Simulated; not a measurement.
# Free carriers and the phonons of MgO (Periclase, Fm-3m), part 2 of 2

Aim: how far do free carriers move the optical modes of MgO (Periclase, Fm-3m)?

DFT LDA, scalar-relativistic, plane waves, PAW; PAW set soft_1.

So far. Step 3 (Tight relaxation): The forces vanish by symmetry and the pressure is -0.010 GPa, within the tolerances set. The cell now holds 9.00 Å³/atom. Step 4 (Ground state of a member: no carriers): The forces vanish by symmetry. The relaxed cell has a = 4.161 Å (conventional setting).

The database entry behind the starting cell differs from later determinations by our own check (about 0.1 % long), so it need not match the best structure at ambient conditions.

**5. Modes of this member: no carriers**

Phonons follow from the second derivative of the energy, found here by linear response.

The zone-centre modes follow for no carriers.

Input file input.yaml:

```yaml
crystal:
  lattice:
    - [0.0, 2.0803230009, 2.0803230009]
    - [2.0803230009, 0.0, 2.0803230009]
    - [2.0803230009, 2.0803230009, 0.0]
  atoms:
    - { symbol: O, position: [0.5, 0.5, 0.5] }
    - { symbol: Mg, position: [0.0, 0.0, 0.0] }
kpoints:
  mp_grid: { grid: [36, 36, 36] }
hamiltonian:
  xc: lda
  pseudopotentials: { kind: paw, paw: { folder: soft_1 }, xc_functional: pbe }
scf:
  occupations: { method: fermi_dirac, width: 0.03 }
output:
  eigenvalues: true
phonons:
  method: dfpt
```

On the command line:

```console
$ dft run input.yaml --threads 4 --pin off --max-ram 16384MiB --backend cpu --events-out ev --progress --plain --runs-dir out
```

Numbers of over 12 decimals in the logs are rounded to 6 here.

The log of the run:

```text
[...]
Crystal: 2 atoms, lattice volume = 18.006 Å³
Basis set: ecut = 420 eV, 339 PW (Γ), exchange–correlation on 40×40×40 points (8 copies of the dense FFT grid, shifted against one another)
Bands: 12, of which v1, the nominal top of the filled ones, is band 8 counted from 1 (7 counted from 0)
Symmetry: 48 space group operations
k-points: 3349 of 46656 (irreducible under 8 space group operations, time reversal used)
[...]
SCF iter   1: F=—  HF=-2460.104847 eV  |F-HF|=—  |Δ(HF+E_count)|=         —  Δρ=6.81e-2  dr2=4.34e-1  ethr=3.10e-3  ⟨swp⟩=6.1  Hψ=247597  notcnv=0
[...]
SCF iter   8: F=-2460.062378 eV  HF=-2460.062378 eV  |F-HF|=9.09e-13  |Δ(HF+E_count)|=  7.73e-12  Δρ=7.30e-8  dr2=5.15e-13  ethr=1.00e-12  ⟨swp⟩=5.2  Hψ=155270  notcnv=0
SCF 1 converged in 8 iterations: F = -2460.062378 eV  dr2 = 5.15e-13
[...]
DFPT response loops at Γ: preconditioner auto → none (the input reference at scf.mixing.eps_inf says where Resta's filter doesn't serve); β = 0.50; Broyden in place of MSR1
SCF converged after 8 iterations
Free energy (F): -2460.062378 eV
[...]
Internal energy: -2460.062378 eV  (E = F + TS)
E sigma→0 (E₀):  -2460.062378 eV
Fermi energy:    10.718302 eV
[...]
--- Band table (eV; the first three rows and the last of 3349) ---
  k-point 0: bands = [... 4 lower, -9.0479, 8.1453, 8.1453, 8.1453, 13.1742, 23.8869, 23.8869, 23.8869]
  k-point 1: bands = [... 4 lower, -9.0383, 8.0873, 8.1395, 8.1395, 13.2291, 23.7474, 23.9074, 23.9074]
  k-point 2: bands = [... 4 lower, -9.0099, 7.9212, 8.1223, 8.1223, 13.3853, 23.3930, 23.9679, 23.9679]
  k-point 3348: bands = [... 4 lower, -7.2430, 5.0450, 5.0450, 6.2762, 19.8489, 19.8489, 20.4674, 23.8945]
--- Phonons (Γ-DFPT): 2 representative perturbations + reference, on 3349 of 46656 k-points (Σ response iterations 6) ---
  k mesh reduced under 8 symmetry operations, with k and −k counted as one. Each operation leaves every solved perturbation unchanged. A smaller set is not used because it would not reduce the number of displacements times k-points to solve
  ASR residual: 3.521e-5 → 0.000e0 eV/Å²; symmetrization residual: 8.202e-7 eV/Å²
  ASR residual per site (eV/Å²): 3.52e-5 1.29e-5
  Γ frequencies (cm⁻¹): 0.00 0.00 0.00 407.07 407.07 407.07
  non-analytic LO–TO correction: not included (Born effective charges unavailable; polar crystals: no LO–TO splitting at Γ)
```

Run time: 80 s. Hardware: 4 threads of Arm Neoverse N1, shared host; peak memory 2.1 GiB.

This step gave:

| Item | Value |
| --- | --- |
| sum-rule residual before enforcement | 3.52e-5 eV/Å² |
| point group | m-3m |
| highest optical mode at the zone centre (no LO-TO term) | 407.1 cm⁻¹ |
| lowest optical zone-centre mode | 407.1 cm⁻¹ |

Without the LO-TO term. Patterns of degenerate modes are one choice out of their space. Modes at Γ, with each element's share of the kinetic energy:

| mode | frequency (cm⁻¹) | symmetry | O % | Mg % |
| --- | --- | --- | --- | --- |
| 1 | 0.0 | acoustic | 40 | 60 |
| 2 | 0.0 | acoustic | 40 | 60 |
| 3 | 0.0 | acoustic | 40 | 60 |
| 4 | 407.1 | T1u | 60 | 40 |
| 5 | 407.1 | T1u | 60 | 40 |
| 6 | 407.1 | T1u | 60 | 40 |

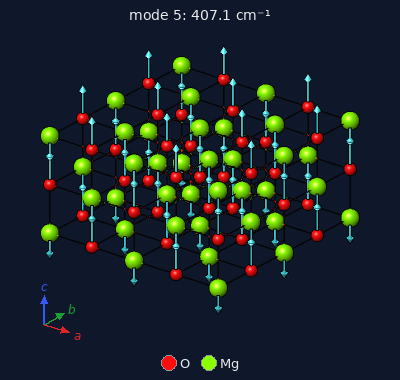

Displacement patterns of mode 5 at Γ; arrows are exaggerated. 2×2×1 conventional cells are drawn. Some periodic images of atoms are drawn too.

The optical mode without the LO-TO term lies at 407.1 cm⁻¹.

**6. Ground state of a member: 15 × 10²⁰ electrons per cm³**

The cell of the neutral crystal is kept with 15 × 10²⁰ electrons per cm³, balanced by a uniform background. The bands are sampled on 36×36×36 points with Fermi-Dirac filling of 0.03 eV.

Changes to input.yaml since step 5:

```diff
@@ -8,2 +8,3 @@
     - { symbol: Mg, position: [0.0, 0.0, 0.0] }
+total_charge: -0.027009
 kpoints:
@@ -16,4 +17,4 @@
 output:
+  forces: true
+  stress: true
   eigenvalues: true
-phonons:
-  method: dfpt
```

The log of the run:

```text
[...]
Crystal: 2 atoms, lattice volume = 18.006 Å³
Basis set: ecut = 420 eV, 339 PW (Γ)
Bands: 13, of which v1, the nominal top of the filled ones, is band 8 counted from 1 (7 counted from 0)
Symmetry: 48 space group operations
[...]
k-points: 1240 of 46656
[...]
k-point 0: bands = [... 4 lower, -9.0516, 8.1471, 8.1471, 8.1471, 13.1547, 23.8610, 23.8610, 23.8610, ... 1 higher]
  k-point 1: bands = [... 4 lower, -9.0421, 8.0888, 8.1413, 8.1413, 13.2098, 23.7212, 23.8816, 23.8816, ... 1 higher]
  k-point 2: bands = [... 4 lower, -9.0136, 7.9219, 8.1241, 8.1241, 13.3666, 23.3663, 23.9421, 23.9421, ... 1 higher]
  k-point 1239: bands = [... 4 lower, -7.2422, 5.0375, 5.0375, 6.2725, 19.8301, 19.8301, 20.4492, 23.8735, ... 1 higher]
[key lines of the parts left out:]
SCF converged after 6 iterations
Free energy (F): -2459.688868 eV
Fermi energy:    14.209381 eV
P = ⅓ Tr σ = 0.9270 GPa (9.270 kbar)
```

It took 8.2 s on 4 threads; peak memory 0.51 GiB.

The forces vanish by symmetry.

**7. Zone-centre modes of the member: 15 × 10²⁰ electrons per cm³**

The zone-centre modes follow for 15 × 10²⁰ electrons per cm³.

Changes to input.yaml since step 6:

```diff
@@ -17,4 +17,4 @@
 output:
-  forces: true
-  stress: true
   eigenvalues: true
+phonons:
+  method: dfpt
```

The log of the run:

```text
[...]
Crystal: 2 atoms, lattice volume = 18.006 Å³
Basis set: ecut = 420 eV, 339 PW (Γ), exchange–correlation on 40×40×40 points (8 copies of the dense FFT grid, shifted against one another)
Bands: 13, of which v1, the nominal top of the filled ones, is band 8 counted from 1 (7 counted from 0)
Symmetry: 48 space group operations
k-points: 3349 of 46656 (irreducible under 8 space group operations, time reversal used)
[...]
k-point 2: bands = [... 4 lower, -9.0137, 7.9219, 8.1240, 8.1240, 13.3665, 23.3664, 23.9421, 23.9421, ... 1 higher]
  k-point 3348: bands = [... 4 lower, -7.2423, 5.0374, 5.0374, 6.2724, 19.8301, 19.8301, 20.4491, 23.8734, ... 1 higher]
[...]
ASR residual: 2.895e-5 → 0.000e0 eV/Å²; symmetrization residual: 8.193e-7 eV/Å²
  ASR residual per site (eV/Å²): 2.89e-5 1.71e-5
  Γ frequencies (cm⁻¹): 0.00 0.00 0.00 403.95 403.95 403.95
[...]
[key lines of the parts left out:]
SCF converged after 8 iterations
Free energy (F): -2459.688869 eV
Fermi energy:    14.209336 eV
```

Run time: 86 s. Hardware: 4 threads; peak memory 2.1 GiB.

This step gave:

```yaml
sum_rule_residual_before_enforcement: 2.89e-5 eV/Å²
highest_optical_mode_at_the_zone_centre_no_lo_to_term: 403.9 cm⁻¹
lowest_optical_zone_centre_mode: 403.9 cm⁻¹
```

Without the LO-TO term. Patterns of degenerate modes are one choice out of their space. Modes at Γ, with each element's share of the kinetic energy:

| mode | frequency (cm⁻¹) | symmetry | O % | Mg % |
| --- | --- | --- | --- | --- |
| 1 | 0.0 | acoustic | 40 | 60 |
| 2 | 0.0 | acoustic | 40 | 60 |
| 3 | 0.0 | acoustic | 40 | 60 |
| 4 | 403.9 | T1u | 60 | 40 |
| 5 | 403.9 | T1u | 60 | 40 |
| 6 | 403.9 | T1u | 60 | 40 |

The optical mode without the LO-TO term lies at 403.9 cm⁻¹.

**8. A check on a coarser mesh: 2 × 10²⁰ electrons per cm³**

To see what the mesh is worth, the run for 2 × 10²⁰ electrons per cm³ is repeated on 29×29×29 points.

Changes to input.yaml since step 7:

```diff
@@ -8,5 +8,5 @@
     - { symbol: Mg, position: [0.0, 0.0, 0.0] }
-total_charge: -0.027009
+total_charge: -0.003601
 kpoints:
-  mp_grid: { grid: [36, 36, 36] }
+  mp_grid: { grid: [29, 29, 29] }
 hamiltonian:
```

The log of the run:

```text
[...]
Crystal: 2 atoms, lattice volume = 18.006 Å³
Basis set: ecut = 420 eV, 339 PW (Γ), exchange–correlation on 40×40×40 points (8 copies of the dense FFT grid, shifted against one another)
Bands: 13, of which v1, the nominal top of the filled ones, is band 8 counted from 1 (7 counted from 0)
Symmetry: 48 space group operations
k-points: 1800 of 24389 (irreducible under 8 space group operations, time reversal used)
[...]
k-point 2: bands = [... 4 lower, -8.9904, 7.8076, 8.1099, 8.1099, 13.4884, 23.1759, 24.0068, 24.0068, ... 1 higher]
  k-point 1799: bands = [... 4 lower, -7.2456, 4.9566, 5.1227, 6.2951, 19.7344, 19.9318, 20.4668, 23.9336, ... 1 higher]
[...]
ASR residual: 1.185e-5 → 0.000e0 eV/Å²; symmetrization residual: 8.648e-7 eV/Å²
  ASR residual per site (eV/Å²): 3.71e-6 1.18e-5
  Γ frequencies (cm⁻¹): 0.00 0.00 0.00 406.68 406.68 406.68
[...]
[key lines of the parts left out:]
SCF converged after 8 iterations
Free energy (F): -2460.014268 eV
Fermi energy:    13.476510 eV
```

Elapsed: 48 s, on 4 threads; peak memory 1.2 GiB; 2.9 min of CPU time.

This step gave:

| Quantity | Value |
| --- | --- |
| sum-rule residual before enforcement | 1.18e-5 eV/Å² |
| highest optical mode at the zone centre (no LO-TO term) | 406.7 cm⁻¹ |
| lowest optical zone-centre mode | 406.7 cm⁻¹ |

The highest mode comes at 406.7 cm⁻¹, against 406.7 cm⁻¹ on 36×36×36 points.

**9. A check on a coarser mesh: 10 × 10²⁰ electrons per cm³**

To see what the mesh is worth, the run for 10 × 10²⁰ electrons per cm³ is repeated on 29×29×29 points.

Changes to input.yaml since step 8:

```diff
@@ -8,3 +8,3 @@
     - { symbol: Mg, position: [0.0, 0.0, 0.0] }
-total_charge: -0.003601
+total_charge: -0.018006
 kpoints:
```

The log of the run:

```text
[...]
Crystal: 2 atoms, lattice volume = 18.006 Å³
Basis set: ecut = 420 eV, 339 PW (Γ), exchange–correlation on 40×40×40 points (8 copies of the dense FFT grid, shifted against one another)
Bands: 13, of which v1, the nominal top of the filled ones, is band 8 counted from 1 (7 counted from 0)
Symmetry: 48 space group operations
k-points: 1800 of 24389 (irreducible under 8 space group operations, time reversal used)
[...]
k-point 2: bands = [... 4 lower, -8.9924, 7.8076, 8.1107, 8.1107, 13.4785, 23.1615, 23.9931, 23.9931, ... 1 higher]
  k-point 1799: bands = [... 4 lower, -7.2454, 4.9523, 5.1187, 6.2931, 19.7240, 19.9219, 20.4569, 23.9224, ... 1 higher]
[...]
ASR residual: 1.486e-5 → 0.000e0 eV/Å²; symmetrization residual: 8.430e-7 eV/Å²
  ASR residual per site (eV/Å²): 8.68e-6 1.49e-5
  Γ frequencies (cm⁻¹): 0.00 0.00 0.00 405.02 405.02 405.02
[...]
[key lines of the parts left out:]
SCF converged after 8 iterations
Free energy (F): -2459.815821 eV
Fermi energy:    13.998381 eV
```

The job ended after 47 s (4 threads; peak memory 1.2 GiB).

Numbers from this step:

| Quantity | Value |
| --- | --- |
| sum-rule residual before enforcement | 1.49e-5 eV/Å² |
| highest optical mode at the zone centre (no LO-TO term) | 405.0 cm⁻¹ |
| lowest optical zone-centre mode | 405.0 cm⁻¹ |

The highest mode comes at 405.0 cm⁻¹, against 405.0 cm⁻¹ on 36×36×36 points.

**10. All members side by side**

The members are set side by side, also those not shown above.

Electrons count positive and holes negative; without the LO-TO term; modes are tracked from the neutral crystal by their patterns, and those within 0.3 cm⁻¹ of each other stand once; the cell of the neutral crystal is kept and the atoms are relaxed where symmetry leaves them free; all runs use 36×36×36 k points and Fermi-Dirac smearing of 0.03 eV. Optical modes along the series:

| carriers (10²⁰ cm⁻³) | mode 4 T1u (cm⁻¹) |
| --- | --- |
| 0 | 407.1 |
| 1 | 406.9 |
| 2 | 406.7 |
| 4 | 406.3 |
| 6 | 405.9 |
| 10 | 405 |
| 15 | 403.9 |

**11. Summary of results**

```yaml
members: 7
mode: mode 4 T1u
its_frequency_without_carriers: 407.07 cm⁻¹
its_frequency_at_15_x_1e20_cm_minus3: 403.95 cm⁻¹
```

**Reading.** At 15 × 10²⁰ electrons per cm³ the optical mode has moved by -3.12 cm⁻¹ from 407.07 cm⁻¹. At 2 and 10 × 10²⁰ cm⁻³ the coarser mesh moves the optical modes by up to 0.01 cm⁻¹, a measure of the error left by the mesh there. The response is adiabatic: the carriers follow the ions at once. Where they cannot, as for a zone-centre mode faster than their scattering, measured shifts differ, and line shapes are not given here. The background stands for dopants without their size, scattering or local bonds, and the cell is that of the neutral crystal, although carriers also change the volume at rest, which would shift the modes as well. In a polar crystal the carriers also screen the field of the longitudinal modes, often the largest effect; only modes without that field are treated here. These are harmonic frequencies of a static lattice, with warm electrons: anharmonic shifts, linewidths and thermal expansion are left out. The PAW files were made for PBE; the program adapts parts of them to the functional of the run, but their partial waves stay those of PBE, an approximation that was not tested in this session. Only the zone centre was solved, so an instability at another wavevector cannot show here.

[Logs are printed without paths, hosts, clocks, repeated set-up lines and the standing remarks that a program may print on its own settings, such as how far it seeks lower states.]

[Hosts, paths, dates, database ids (printed as entryN), source tags and the programs' standing remarks are cut or masked in the printed files.]
